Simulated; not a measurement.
# As on the O site in Al₂O₃: how the atoms around it move

As on the O site in Al₂O₃, a crystal with space group R3̄c: charge state −1, in a supercell of 80 atoms. The atoms were relaxed with PBEsol.

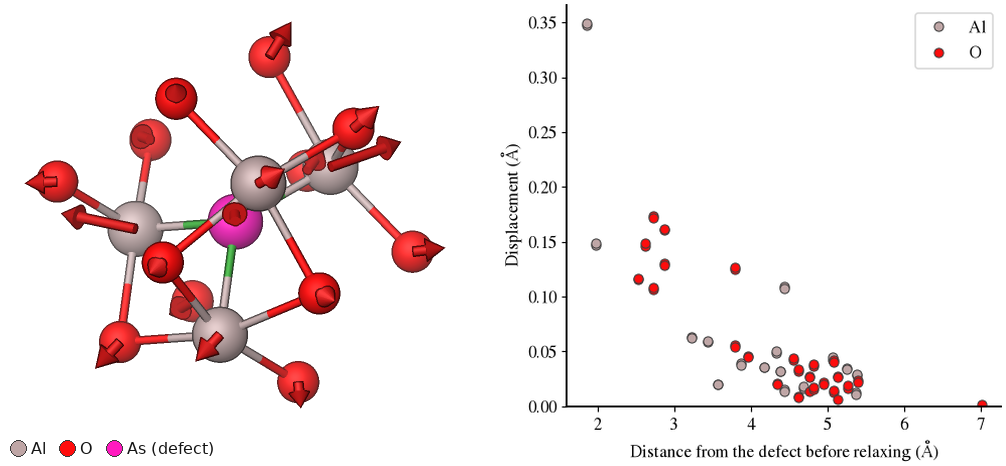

Left: the surroundings of the defect before relaxing, with arrows 4 times as long as the displacements. Right: how far each other atom moves.

The nearest neighbours of the As atom are four Al. Their distance from it grows from 1.92 to 2.17 Å on average. As itself leaves the site's centre by 0.16 Å. The largest displacement of another atom is 0.35 Å; beyond 4.8 Å, half the shortest distance between a defect and its periodic image, no atom moves by more than 0.05 Å.

Measured cost: 93 s on 4 threads of Arm Neoverse N1, shared host (relaxation of atoms, PBEsol, Al32AsO47, 80 atoms, charge -1, k-mesh 1×1×1, cutoff 420 eV).
